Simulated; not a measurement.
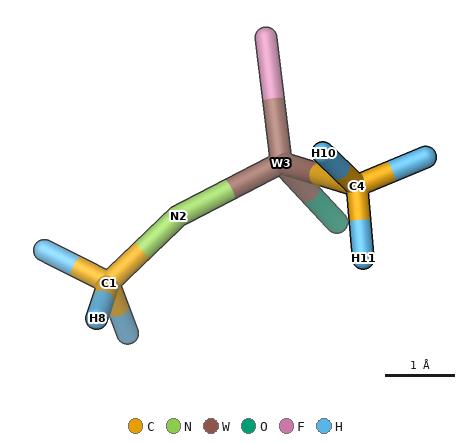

Figure 1. The input geometry (stick view, seen at a tilt; atoms are numbered from 1 in the order of the input). Sticks mark near contacts.

## Molecular dynamics, with input and output: C2H6FNOW (part 1 of 4)

The run: molecular dynamics of C2H6FNOW. Method and program: RKS PBE-d3bjatm/def2-SVP.

The geometry comes from this level: PBE0-D4/def2-TZVP. Figures and captions count atoms from 1; the log counts them from 0 in places.

Input
```yaml
crystal:
  periodic: [false, false, false]
  atoms:
    - {symbol: C, position_ang: [-1.460126, -1.561486, 0.679100]}
    - {symbol: N, position_ang: [-0.619648, -0.419518, 0.637230]}
    - {symbol: W, position_ang: [-0.084022, 1.129625, 0.049002]}
    - {symbol: C, position_ang: [1.801015, 0.682220, -0.793700]}
    - {symbol: O, position_ang: [-1.062811, 1.590885, -1.266890]}
    - {symbol: F, position_ang: [0.043916, 2.395297, 1.428656]}
    - {symbol: H, position_ang: [-2.219876, -1.534042, -0.109873]}
    - {symbol: H, position_ang: [-0.858809, -2.467000, 0.546996]}
    - {symbol: H, position_ang: [-1.960882, -1.634455, 1.649676]}
    - {symbol: H, position_ang: [2.471984, 0.315115, -0.011358]}
    - {symbol: H, position_ang: [1.726036, -0.084336, -1.566973]}
    - {symbol: H, position_ang: [2.223214, 1.587695, -1.241856]}
basis:
  gaussian: {orbitals: def2-SVP}
hamiltonian: {xc: {name: PBE}, dispersion: d3bjatm}
md: {timestep: 1 fs, n_steps: 50, ensemble: nvt_nose_hoover, temperature: 1000, initial_velocities: maxwell_boltzmann, seed: 584}
```

Launch command:
```bash
dft run in.yaml --threads 4 --pin off --events-out ev --progress --plain --max-ram 11315MiB
```

The program's output
```
Functional definition: PBE
  name "PBE"
  cite "Perdew, Burke & Ernzerhof, Phys. Rev. Lett. 77, 3865 (1996) doi:10.1103/PhysRevLett.77.3865"
  parent pbe
  parameter kappa = 0.804
  parameter beta = 0.06672455060314922
  exchange = pbe_x(kappa = kappa, mu = beta*pi^2/3)
  correlation = pbe_c(beta = beta)
1434 factors; their error is unknown
mean field evaluation 1: about -10214.7865 eV, gradient 1.1e2 eV
mean field evaluation 2: about -9964.0075 eV, gradient 3.2e2 eV
mean field evaluation 4: about -10238.3078 eV, gradient 3.9e1 eV
mean field evaluation 8: about -10240.9732 eV, gradient 3.2e0 eV
mean field evaluation 16: about -10240.9252 eV, gradient 6.0e-3 eV
mean field -10240.92524033 eV, -376.3470610337 hartree, gradient 1.2e-5 eV, S^2 0.000000; 0 other end points of the search recorded, 0 dependent functions left out
the calculation of the forces begins
reference -10240.92530628 eV, -376.3470634574 hartree; 28, 28 occupied and 104, 104 virtual orbitals, 1434 factors
md step     0: t =     0.00 fs  T =  1000.0 K  F+E_penalty+E_count = -10241.18875394 eV  E_kin = 1.292600 eV  conserved = -10239.89615395 eV  (34 SCF iters)
these checks for a lower state are left out or cut short: starts, cluster_reference, orbital_swaps, neighbouring_geometries, increment
1434 factors; their error is unknown
mean field -10240.76979623 eV, -376.3413485682 hartree, gradient 1.5e-5 eV, S^2 0.000000; 0 other end points of the search recorded, 0 dependent functions left out
the calculation of the forces begins
reference -10240.76986225 eV, -376.3413509944 hartree; 28, 28 occupied and 104, 104 virtual orbitals, 1434 factors
md step     1: t =     1.00 fs  T =   891.6 K  F+E_penalty+E_count = -10241.03362035 eV  E_kin = 1.152510 eV  conserved = -10239.88111395 eV  (33 SCF iters, 17 dispersion substeps)
[... from here on the SCF iterations and repeated set-up lines of each step are left out, up to the last step ...]
md step     2: t =     2.00 fs  T =   732.2 K  F+E_penalty+E_count = -10240.81174362 eV  E_kin = 0.946485 eV  conserved = -10239.86528764 eV  (35 SCF iters, 17 dispersion substeps)
md step     3: t =     3.00 fs  T =   674.4 K  F+E_penalty+E_count = -10240.74285282 eV  E_kin = 0.871673 eV  conserved = -10239.87127834 eV  (36 SCF iters, 17 dispersion substeps)
md step     4: t =     4.00 fs  T =   681.3 K  F+E_penalty+E_count = -10240.75998618 eV  E_kin = 0.880658 eV  conserved = -10239.87954905 eV  (35 SCF iters, 17 dispersion substeps)
md step     5: t =     5.00 fs  T =   664.5 K  F+E_penalty+E_count = -10240.73738998 eV  E_kin = 0.858897 eV  conserved = -10239.87889150 eV  (36 SCF iters, 17 dispersion substeps)
md step     6: t =     6.00 fs  T =   608.9 K  F+E_penalty+E_count = -10240.66473474 eV  E_kin = 0.787068 eV  conserved = -10239.87828939 eV  (36 SCF iters, 17 dispersion substeps)
md step     7: t =     7.00 fs  T =   523.8 K  F+E_penalty+E_count = -10240.55361859 eV  E_kin = 0.677059 eV  conserved = -10239.87743926 eV  (35 SCF iters, 17 dispersion substeps)
md step     8: t =     8.00 fs  T =   446.7 K  F+E_penalty+E_count = -10240.44345811 eV  E_kin = 0.577347 eV  conserved = -10239.86726963 eV  (35 SCF iters, 17 dispersion substeps)
md step     9: t =     9.00 fs  T =   480.9 K  F+E_penalty+E_count = -10240.48528121 eV  E_kin = 0.621601 eV  conserved = -10239.86517215 eV  (36 SCF iters, 17 dispersion substeps)
md step    10: t =    10.00 fs  T =   627.0 K  F+E_penalty+E_count = -10240.69296102 eV  E_kin = 0.810444 eV  conserved = -10239.88448168 eV  (35 SCF iters, 17 dispersion substeps)
md step    11: t =    11.00 fs  T =   705.4 K  F+E_penalty+E_count = -10240.80168748 eV  E_kin = 0.911819 eV  conserved = -10239.89246670 eV  (35 SCF iters, 17 dispersion substeps)
md step    12: t =    12.00 fs  T =   626.6 K  F+E_penalty+E_count = -10240.68710805 eV  E_kin = 0.809997 eV  conserved = -10239.88039504 eV  (34 SCF iters, 17 dispersion substeps)
md step    13: t =    13.00 fs  T =   512.9 K  F+E_penalty+E_count = -10240.52375168 eV  E_kin = 0.662951 eV  conserved = -10239.86472689 eV  (35 SCF iters, 17 dispersion substeps)
md step    14: t =    14.00 fs  T =   516.5 K  F+E_penalty+E_count = -10240.53204021 eV  E_kin = 0.667624 eV  conserved = -10239.86898760 eV  (35 SCF iters, 17 dispersion substeps)
md step    15: t =    15.00 fs  T =   605.8 K  F+E_penalty+E_count = -10240.65953021 eV  E_kin = 0.783102 eV  conserved = -10239.88177462 eV  (35 SCF iters, 17 dispersion substeps)
md step    16: t =    16.00 fs  T =   651.0 K  F+E_penalty+E_count = -10240.71932908 eV  E_kin = 0.841472 eV  conserved = -10239.88413599 eV  (35 SCF iters, 17 dispersion substeps)
md step    17: t =    17.00 fs  T =   602.6 K  F+E_penalty+E_count = -10240.65379451 eV  E_kin = 0.778963 eV  conserved = -10239.88209955 eV  (35 SCF iters, 17 dispersion substeps)
md step    18: t =    18.00 fs  T =   483.1 K  F+E_penalty+E_count = -10240.49353169 eV  E_kin = 0.624497 eV  conserved = -10239.87721695 eV  (35 SCF iters, 17 dispersion substeps)
md step    19: t =    19.00 fs  T =   371.2 K  F+E_penalty+E_count = -10240.33575865 eV  E_kin = 0.479826 eV  conserved = -10239.86489146 eV  (37 SCF iters, 17 dispersion substeps)
md step    20: t =    20.00 fs  T =   390.7 K  F+E_penalty+E_count = -10240.35983641 eV  E_kin = 0.504974 eV  conserved = -10239.86457735 eV  (35 SCF iters, 17 dispersion substeps)
md step    21: t =    21.00 fs  T =   533.7 K  F+E_penalty+E_count = -10240.56134278 eV  E_kin = 0.689903 eV  conserved = -10239.88214769 eV  (35 SCF iters, 17 dispersion substeps)
md step    22: t =    22.00 fs  T =   630.0 K  F+E_penalty+E_count = -10240.69268833 eV  E_kin = 0.814375 eV  conserved = -10239.89034319 eV  (34 SCF iters, 17 dispersion substeps)
md step    23: t =    23.00 fs  T =   580.1 K  F+E_penalty+E_count = -10240.62057564 eV  E_kin = 0.749823 eV  conserved = -10239.88421799 eV  (34 SCF iters, 17 dispersion substeps)
md step    24: t =    24.00 fs  T =   456.1 K  F+E_penalty+E_count = -10240.44290714 eV  E_kin = 0.589541 eV  conserved = -10239.86811973 eV  (34 SCF iters, 17 dispersion substeps)
md step    25: t =    25.00 fs  T =   427.7 K  F+E_penalty+E_count = -10240.39906602 eV  E_kin = 0.552865 eV  conserved = -10239.86211757 eV  (35 SCF iters, 17 dispersion substeps)
md step    26: t =    26.00 fs  T =   545.5 K  F+E_penalty+E_count = -10240.56645556 eV  E_kin = 0.705160 eV  conserved = -10239.87856826 eV  (35 SCF iters, 17 dispersion substeps)
md step    27: t =    27.00 fs  T =   659.9 K  F+E_penalty+E_count = -10240.72200589 eV  E_kin = 0.853008 eV  conserved = -10239.88802520 eV  (35 SCF iters, 17 dispersion substeps)
md step    28: t =    28.00 fs  T =   652.2 K  F+E_penalty+E_count = -10240.70775295 eV  E_kin = 0.843036 eV  conserved = -10239.88571611 eV  (35 SCF iters, 17 dispersion substeps)
md step    29: t =    29.00 fs  T =   537.0 K  F+E_penalty+E_count = -10240.54903110 eV  E_kin = 0.694123 eV  conserved = -10239.87775422 eV  (34 SCF iters, 17 dispersion substeps)
md step    30: t =    30.00 fs  T =   422.2 K  F+E_penalty+E_count = -10240.38515141 eV  E_kin = 0.545762 eV  conserved = -10239.86378546 eV  (34 SCF iters, 17 dispersion substeps)
md step    31: t =    31.00 fs  T =   449.2 K  F+E_penalty+E_count = -10240.41893218 eV  E_kin = 0.580577 eV  conserved = -10239.86422761 eV  (35 SCF iters, 17 dispersion substeps)
md step    32: t =    32.00 fs  T =   604.3 K  F+E_penalty+E_count = -10240.63643970 eV  E_kin = 0.781074 eV  conserved = -10239.88310381 eV  (34 SCF iters, 17 dispersion substeps)
md step    33: t =    33.00 fs  T =   698.6 K  F+E_penalty+E_count = -10240.76687770 eV  E_kin = 0.903065 eV  conserved = -10239.89393061 eV  (35 SCF iters, 17 dispersion substeps)
md step    34: t =    34.00 fs  T =   608.5 K  F+E_penalty+E_count = -10240.64138684 eV  E_kin = 0.786552 eV  conserved = -10239.88739920 eV  (33 SCF iters, 17 dispersion substeps)
md step    35: t =    35.00 fs  T =   421.0 K  F+E_penalty+E_count = -10240.37426855 eV  E_kin = 0.544231 eV  conserved = -10239.86458585 eV  (34 SCF iters, 17 dispersion substeps)
md step    36: t =    36.00 fs  T =   364.2 K  F+E_penalty+E_count = -10240.29482134 eV  E_kin = 0.470781 eV  conserved = -10239.86016539 eV  (35 SCF iters, 17 dispersion substeps)
md step    37: t =    37.00 fs  T =   478.5 K  F+E_penalty+E_count = -10240.46247004 eV  E_kin = 0.618542 eV  conserved = -10239.88181959 eV  (35 SCF iters, 17 dispersion substeps)
md step    38: t =    38.00 fs  T =   564.9 K  F+E_penalty+E_count = -10240.57880596 eV  E_kin = 0.730224 eV  conserved = -10239.88873700 eV  (34 SCF iters, 17 dispersion substeps)
md step    39: t =    39.00 fs  T =   514.7 K  F+E_penalty+E_count = -10240.50604955 eV  E_kin = 0.665352 eV  conserved = -10239.88326292 eV  (35 SCF iters, 17 dispersion substeps)
md step    40: t =    40.00 fs  T =   376.2 K  F+E_penalty+E_count = -10240.31501404 eV  E_kin = 0.486230 eV  conserved = -10239.87340019 eV  (35 SCF iters, 17 dispersion substeps)
md step    41: t =    41.00 fs  T =   276.5 K  F+E_penalty+E_count = -10240.17177055 eV  E_kin = 0.357442 eV  conserved = -10239.86050327 eV  (34 SCF iters, 17 dispersion substeps)
md step    42: t =    42.00 fs  T =   344.8 K  F+E_penalty+E_count = -10240.26189239 eV  E_kin = 0.445706 eV  conserved = -10239.86390955 eV  (35 SCF iters, 17 dispersion substeps)
md step    43: t =    43.00 fs  T =   541.3 K  F+E_penalty+E_count = -10240.53212844 eV  E_kin = 0.699747 eV  conserved = -10239.88239366 eV  (34 SCF iters, 17 dispersion substeps)
md step    44: t =    44.00 fs  T =   676.2 K  F+E_penalty+E_count = -10240.71320711 eV  E_kin = 0.874019 eV  conserved = -10239.89242643 eV  (35 SCF iters, 17 dispersion substeps)
md step    45: t =    45.00 fs  T =   637.3 K  F+E_penalty+E_count = -10240.65174137 eV  E_kin = 0.823818 eV  conserved = -10239.88470843 eV  (35 SCF iters, 17 dispersion substeps)
md step    46: t =    46.00 fs  T =   524.0 K  F+E_penalty+E_count = -10240.47973299 eV  E_kin = 0.677350 eV  conserved = -10239.86236875 eV  (35 SCF iters, 17 dispersion substeps)
md step    47: t =    47.00 fs  T =   548.1 K  F+E_penalty+E_count = -10240.50869493 eV  E_kin = 0.708423 eV  conserved = -10239.86328553 eV  (36 SCF iters, 17 dispersion substeps)
md step    48: t =    48.00 fs  T =   704.4 K  F+E_penalty+E_count = -10240.72826185 eV  E_kin = 0.910520 eV  conserved = -10239.88437565 eV  (34 SCF iters, 17 dispersion substeps)
md step    49: t =    49.00 fs  T =   791.6 K  F+E_penalty+E_count = -10240.84186340 eV  E_kin = 1.023270 eV  conserved = -10239.88962216 eV  (34 SCF iters, 17 dispersion substeps)
these checks for a lower state are left out or cut short: starts, cluster_reference, orbital_swaps, neighbouring_geometries, increment
1434 factors; their error is unknown
mean field evaluation 416: about -10240.5043 eV, gradient 1.1e1 eV
mean field -10240.47720101 eV, -376.3305958925 hartree, gradient 2.3e-5 eV, S^2 0.000000; 0 other end points of the search recorded, 0 dependent functions left out
the calculation of the forces begins
reference -10240.47726656 eV, -376.3305983013 hartree; 28, 28 occupied and 104, 104 virtual orbitals, 1434 factors
1434 factors; their error is unknown
mean field -10240.47720101 eV, -376.3305958925 hartree, gradient 2.8e-5 eV, S^2 0.000000; 1 other end points of the search recorded, 0 dependent functions left out
the calculation of the forces begins
reference -10240.47726656 eV, -376.3305983013 hartree; 28, 28 occupied and 104, 104 virtual orbitals, 1434 factors
md step    50: t =    50.00 fs  T =   719.6 K  F+E_penalty+E_count = -10240.73903176 eV  E_kin = 0.930120 eV  conserved = -10239.88443594 eV  (35 SCF iters, 17 dispersion substeps)
```

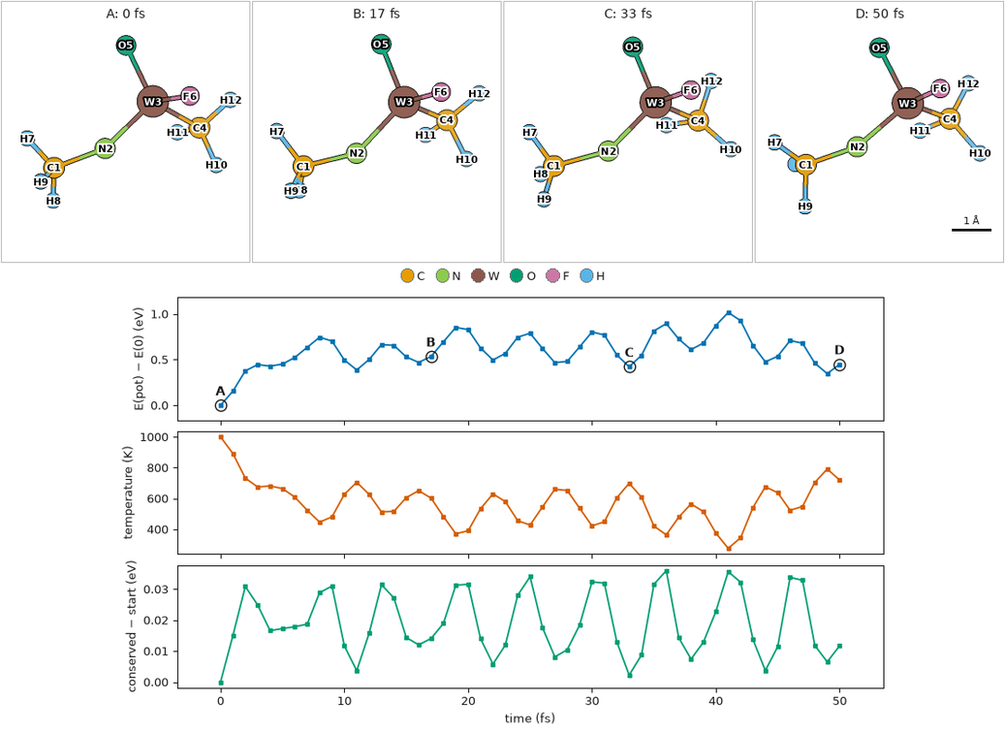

Figure 2. Frames of the molecular dynamics (ball-and-stick, seen at a tilt) above the curves, on which the letters mark them. The trajectory kept here has 51 frames over 50 fs. The temperature starts at 1000 K, ranges from 277 to 1000 K and averages 542 K over the second half. The potential energy ends 0.450 eV above its first value. The conserved quantity stays within 0.036 eV. After an unweighted best fit of the last frame on the first, the root-mean-square displacement is 0.50 Å, and H8 has moved furthest (0.91 Å).

```
Total energy: -10240.73909731 eV, -376.3402204039 hartree
Atom 0 at    -1.555438    -1.529416     0.587090 Å, force     0.325703    -1.326877    -1.045859 eV/Å
Atom 1 at    -0.698570    -0.405424     0.603125 Å, force    -0.256392    -0.757342     0.864820 eV/Å
Atom 2 at    -0.050632     1.121214     0.097198 Å, force    -0.643854     1.014856    -3.544129 eV/Å
Atom 3 at     1.721444     0.709238    -1.036912 Å, force     1.885046    -0.842926     0.603683 eV/Å
Atom 4 at    -0.983127     1.500526    -1.334938 Å, force     0.512659    -0.011167     1.272304 eV/Å
Atom 5 at    -0.151994     2.513525     1.336732 Å, force     0.112639     0.637924     0.914152 eV/Å
Atom 6 at    -2.671693    -1.342837     0.612297 Å, force     0.701490     0.228091     0.171459 eV/Å
Atom 7 at    -1.344263    -2.116714    -0.382109 Å, force    -0.385494     0.444845     0.820442 eV/Å
Atom 8 at    -1.244496    -2.221709     1.408410 Å, force    -0.420425     0.085405    -0.004034 eV/Å
Atom 9 at     2.732067     0.482028    -0.447260 Å, force    -1.736253     0.525154    -0.872872 eV/Å
Atom 10 at     1.506981    -0.245405    -1.583730 Å, force     0.031284     0.188963     0.133610 eV/Å
Atom 11 at     1.921523     1.467641    -1.850056 Å, force    -0.126402    -0.186926     0.686423 eV/Å
Dipole moment:     0.211059    -0.472723     0.163847 e Å
```

Trajectory as extended XYZ (Å, eV, eV/Å), 51 frames, from step=0 to step=50
```
12
Properties=species:S:1:pos:R:3:forces:R:3 step=0 time_fs=0.0 energy=-10241.18875 temperature=1000.0
C    -1.4601   -1.5615    0.6791    0.2140   0.3369  -0.0031
N    -0.6196   -0.4195    0.6372   -0.1843  -0.8079   0.3127
W    -0.0840    1.1296    0.0490    1.0663   0.5002   0.2837
C     1.8010    0.6822   -0.7937   -0.3972   0.0578   0.1409
O    -1.0628    1.5909   -1.2669   -0.8004   0.2415  -1.0407
F     0.0439    2.3953    1.4287    0.0195   0.4367   0.5287
H    -2.2199   -1.5340   -0.1099   -0.4282  -0.0369  -0.4111
H    -0.8588   -2.4670    0.5470    0.2711  -0.4929  -0.0647
H    -1.9609   -1.6345    1.6497   -0.2864  -0.0863   0.4966
H     2.4720    0.3151   -0.0114    0.3379  -0.1933   0.3933
H     1.7260   -0.0843   -1.5670   -0.0133  -0.4118  -0.4129
H     2.2232    1.5877   -1.2419    0.2011   0.4561  -0.2233
12
Properties=species:S:1:pos:R:3:forces:R:3 step=1 time_fs=1.0 energy=-10241.03362 temperature=891.6
C    -1.4576   -1.5650    0.6785    0.0207   0.9295   0.5448
N    -0.6170   -0.4156    0.6400   -0.1835  -1.3839   0.4189
W    -0.0843    1.1285    0.0500    1.3537   0.8154   0.4553
C     1.7964    0.6885   -0.8036   -1.6453  -0.6357  -2.3725
O    -1.0487    1.5915   -1.2674   -1.0805   0.3204  -1.3134
F     0.0389    2.4016    1.4287    0.0198   0.3711   0.4611
H    -2.2020   -1.4999   -0.1007   -0.9449   0.0074  -0.7417
H    -0.9198   -2.4857    0.5094    0.7770  -0.8230  -0.0765
H    -1.9595   -1.6395    1.6572   -0.1696  -0.0825   0.2423
H     2.4092    0.3471   -0.0286    1.5630  -0.9168   1.7752
H     1.7176   -0.1372   -1.6075    0.1410   0.9591   0.9026
H     2.2364    1.5848   -1.2513    0.1487   0.4389  -0.2960
12
Properties=species:S:1:pos:R:3:forces:R:3 step=2 time_fs=2.0 energy=-10240.81174 temperature=732.2
C    -1.4551   -1.5677    0.6784   -0.2031   1.0726   0.7876
N    -0.6144   -0.4127    0.6430   -0.1723  -1.8985   0.5010
W    -0.0844    1.1274    0.0510    1.5968   1.1229   0.6004
C     1.7905    0.6943   -0.8154   -2.1657  -0.9327  -3.7693
O    -1.0352    1.5923   -1.2687   -1.3235   0.3825  -1.5386
F     0.0339    2.4081    1.4289    0.0220   0.2993   0.3874
H    -2.1931   -1.4656   -0.0986   -1.1444   0.0367  -0.7541
H    -0.9733   -2.5123    0.4710    0.9616  -0.7237  -0.0331
H    -1.9598   -1.6454    1.6671   -0.0208  -0.0736  -0.0707
H     2.3613    0.3703   -0.0288    2.1748  -1.3014   2.5417
H     1.7105   -0.1809   -1.6394    0.2401   1.7471   1.6134
H     2.2511    1.5861   -1.2636    0.0345   0.2687  -0.2657
12
Properties=species:S:1:pos:R:3:forces:R:3 step=3 time_fs=3.0 energy=-10240.74285 temperature=674.4
C    -1.4528   -1.5696    0.6789   -0.5174   0.7959   0.5398
N    -0.6120   -0.4111    0.6463   -0.1534  -2.3066   0.5495
W    -0.0845    1.1264    0.0521    1.7944   1.3966   0.7204
C     1.7829    0.6994   -0.8302   -1.5591  -1.3245  -3.3786
O    -1.0225    1.5934   -1.2709   -1.5207   0.4239  -1.7017
F     0.0289    2.4147    1.4294    0.0255   0.2232   0.3091
H    -2.1952   -1.4310   -0.1037   -0.9661  -0.0120  -0.4100
H    -1.0176   -2.5458    0.4323    0.8813  -0.1775   0.1063
H    -1.9603   -1.6520    1.6763    0.1109  -0.0653  -0.3357
H     2.3342    0.3811   -0.0048    1.7288  -1.0524   1.8851
H     1.7057   -0.2078   -1.6559    0.2899   2.0808   1.8767
H     2.2660    1.5899   -1.2785   -0.1142   0.0180  -0.1607
12
Properties=species:S:1:pos:R:3:forces:R:3 step=4 time_fs=4.0 energy=-10240.75999 temperature=681.3
C    -1.4508   -1.5708    0.6799   -0.9141   0.3691  -0.0589
N    -0.6097   -0.4110    0.6500   -0.1263  -2.5738   0.5562
W    -0.0845    1.1255    0.0532    1.9452   1.6084   0.8151
C     1.7740    0.7034   -0.8477   -0.4300  -1.6926  -1.8318
O    -1.0108    1.5947   -1.2741   -1.6629   0.4414  -1.7918
F     0.0239    2.4215    1.4300    0.0293   0.1435   0.2268
H    -2.2065   -1.3965   -0.1127   -0.5552  -0.1480   0.1213
H    -1.0535   -2.5810    0.3946    0.7098   0.5499   0.3064
H    -1.9597   -1.6591    1.6823    0.1946  -0.0624  -0.4873
H     2.3237    0.3818    0.0374    0.7732  -0.4678   0.3583
H     1.7037   -0.2148   -1.6543    0.3006   2.0625   1.8121
H     2.2799    1.5940   -1.2948   -0.2641  -0.2302  -0.0264
```

The run behind this (12 atoms in its input) needed 85 s of wall time on 4 threads of Arm Neoverse V2. The host was shared, and the program was a development build.
